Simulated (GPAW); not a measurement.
# EuS: one coupling from two orders, and a test

Can a spin model with one coupling foretell the energy of a further order of EuS?

Main program and level: GPAW 26.7.0; PBE with U = 6 eV on Eu f; plane waves with GPAW's PAW setups, scalar-relativistic.

The database entry behind the starting cell differs from later determinations by our own check (0.1 to 0.3 % short, probably kX units), so it need not match the best structure at ambient conditions.

## 1. Starting point

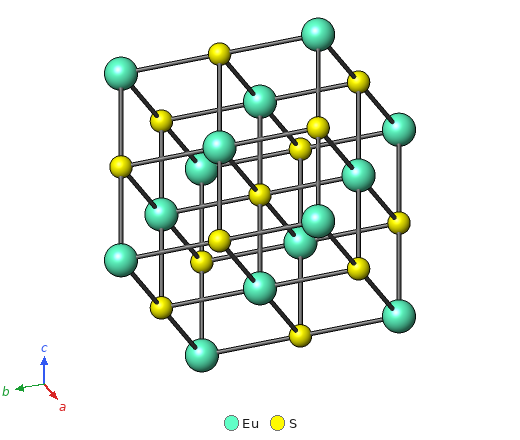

The starting structure, seen from a free direction (europium green, sulfur yellow). This picture shows the conventional cell, with its axes. Some periodic images of atoms are drawn too.

## 2. The parallel order

All energies count from this run. A Hubbard U of customary size acts on the open shell; it was not fitted to this crystal.

order1.py

```python
import json
import numpy as np
from ase import Atoms
from ase.parallel import paropen, parprint
from gpaw import GPAW

atoms = Atoms(['Eu', 'S'],
    cell=[[0.0, 2.9785, 2.9785],
         [2.9785, 0.0, 2.9785],
         [2.9785, 2.9785, 0.0]],
    scaled_positions=[[0.0, 0.0, 0.0],
         [0.5, 0.5, 0.5]],
    pbc=True,
    magmoms=[7.0, 0.0])
atoms.calc = GPAW(mode={'name': 'pw', 'ecut': 700},
    xc='PBE',
    kpts={'size': (8, 8, 8), 'gamma': True},
    occupations={'name': 'fermi-dirac', 'width': 0.05},
    convergence={'density': 1e-05, 'energy': 1e-05},
    maxiter=200,
    setups={'Eu': ':f,6.0'},
    symmetry={'tolerance': 1e-4},
    txt='order1.txt')
e = atoms.get_potential_energy(force_consistent=True)
res = {'free_energy': e, 'energy_sigma0': atoms.get_potential_energy(), 'fermi_energy': atoms.calc.get_fermi_level()}
res['moments'] = atoms.get_magnetic_moments().tolist()
res['total'] = atoms.get_magnetic_moment()
parprint('site moments (muB):', np.round(res['moments'], 3))
parprint(f"total moment: {res['total']:.3f} muB")
parprint(f'free energy: {e:.6f} eV')
atoms.calc.write('order1.gpw')
with paropen('results.json', 'w') as f:
    json.dump(res, f)
```

Command:

```bash
OMP_NUM_THREADS=1 mpirun -n 4 gpaw python order1.py > order1.log
```

What it wrote:

```text
site moments (muB): [ 6.784 -0.05 ]
total moment: 7.000 muB
free energy: -18.231680 eV

--- order1.txt ---
Input parameters:
  mode=PW(ecut=700),
  convergence={'density': 1e-05, 'energy': 1e-05},
  kpts=MonkhorstPack(size=(8, 8, 8), gamma=True),
  maxiter=200,
  occupations=Occupations(name='fermi-dirac', width=0.05),
  setups={'Eu': ':f,6.0'},
  symmetry=Symmetry(tolerance=0.0001),
  xc=XC(name='PBE')

[...]
|         17 |         9.385 |     0.000 |        17.114 |     0.000 |
|         18 |         9.385 |     0.000 |        17.226 |     0.000 |
|        ... |               |           |               |           |
|         21 |        15.530 |     0.000 |        18.690 |     0.000 |

Gap: 0.580 eV
Transition (v -> c):
  (s=0, k=0, n=14, [0.00, 0.00, 0.00]) -> (s=0, k=24, n=15, [0.50, 0.50, 0.00])
Direct/indirect transitions are different
Direct gap: 0.861 eV
Transition at: (s=0, k=24, n=14, [0.50, 0.50, 0.00])

[key lines of the parts left out:]
Free energy:     -18.231680
Converged in 10 steps
dipole moment: (-32.646468, -32.646468, -32.646468)  # |e|*Ang
Fermi level: 7.162
```

The job ended after 18 s (4 MPI ranks of Arm Neoverse V2, shared host; peak memory 0.88 GiB; 73 s of CPU time).

Spin moment in the augmentation sphere by atom:

```
atom  spin moment in the augmentation sphere (μB)
 Eu1                                         6.78
  S2                                        -0.05
```

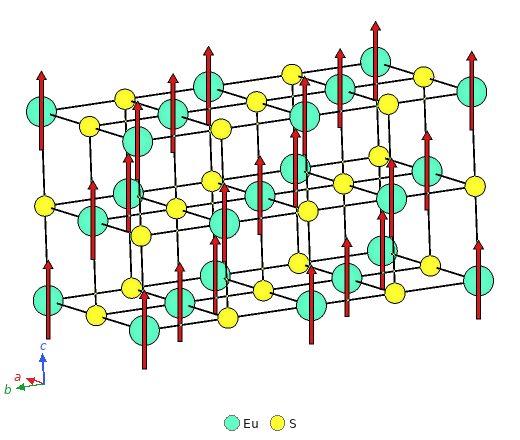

Spin moment in the augmentation sphere as arrows, the longest 6.78 μB. Up and down stand for the sign. Arrows give size and sign along the axis of quantisation, drawn up and down the page. 1×2×1 conventional cells are drawn. Some periodic images of atoms are drawn too.

Read from the output:

| Property | Result |
| --- | --- |
| magnetization | 7 μB |
| final state | ferromagnetic |

After 10 cycles the largest moment stands at 6.78 μB.

## 3. The orders used for the fit

The other orders were run with the same settings, on meshes that hold the same points. Free energies (smearing 0.05 eV, its entropy term included) are divided by the number of Eu atoms; q is in fractions of the reciprocal vectors of the first run's cell.

```
              order  atoms   mesh  free energy (eV)  eV per Eu  largest moment (μB)
                F +      2  8×8×8          -18.2317   -18.2317                 6.78
AF q=(0,1/2,1/2) +-      4  8×4×8          -36.4520   -18.2260                 6.78
```

## 4. Counting neighbours

With E = −Σ J e_i·e_j over ordered pairs of unit vectors, turning a neighbour from parallel to opposed costs 2J a Eu atom. So an order lies 2 Σ n J over the parallel one, n being the opposed neighbours in each shell.

```
shell  distance (Å)  neighbours  opposed in AF q=(0,1/2,1/2) +-  opposed in AF q=(0,0,1/2) +-
   J1          4.21          12                               8                             6
   J2          5.96           6                               0                             6
```

Only J1 is kept.

## 5. Solving

```
2 × 8 × J1 = +5.70 meV    (AF q=(0,1/2,1/2) +-)
J1 = +0.36 meV
```

## 6. The test

The couplings now give the orders that were left out:

```
2 × 6 × (+0.36) = +4.32 meV    (AF q=(0,0,1/2) +-)
```

The runs themselves:

```
            order  atoms   mesh  free energy (eV)  eV per Eu  largest moment (μB)  over the parallel order (meV)  foretold (meV)
AF q=(0,0,1/2) +-      4  8×8×4          -36.4575   -18.2288                 6.79                          +2.91           +4.32
```

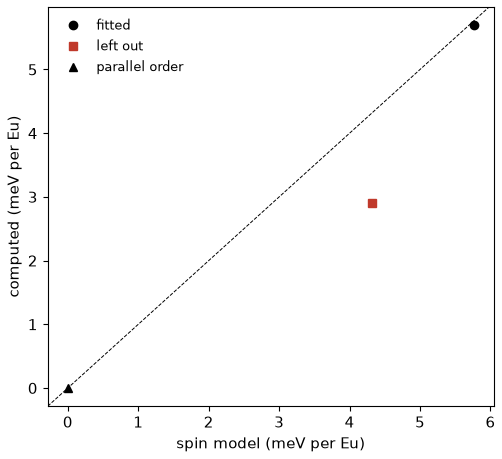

Computed energies of the orders against the model; the dashed line marks agreement.

## 7. One more shell

The miss asks for the next shell, which takes one more order into the fit and leaves none for a test.

```
2 × 8 × J1 = +5.70 meV    (AF q=(0,1/2,1/2) +-)
2 × 6 × J1 + 2 × 6 × J2 = +2.91 meV    (AF q=(0,0,1/2) +-)
J1 = +0.36 meV
J2 = -0.11 meV
```

## 8. What came out

```json
{"J1 (Eu–Eu at 4.21 Å)": "0.36 meV", "largest miss on the orders left out": "1.4 meV", "J1 with 2 shells": "0.36 meV", "J2 with 2 shells": "-0.11 meV"}
```

The model misses the order left out by 1.4 meV, 25 % of the span of the orders, so it fails: these couplings alone don't describe the crystal. With the next shell added the couplings are J1 = +0.36 and J2 = -0.11 meV, untested. The first dropped shell that the test feels is J2 at 5.96 Å. The site moments spread by 0.067 % over the orders. The couplings are effective ones: further shells with opposed neighbours are folded into them or show in the miss. No mean-field temperature is given: it needs a model that holds, an unfrustrated order and couplings in all three dimensions. The f shell is half filled, so the spin-only picture is fair.

[Logs and program files are shortened in this print: banners, set-up blocks, solver, clock and traceback lines can be left out without a mark of their own.]

[Logs are printed without paths, hosts, clocks, repeated set-up lines and the standing remarks that a program may print on its own settings, such as how far it seeks lower states.]

[Hosts, paths, dates, database ids (printed as entryN), source tags and the programs' standing remarks are cut or masked in the printed files.]

[Where a cell is said to come from a database of computed structures, the database is the Materials Project.]
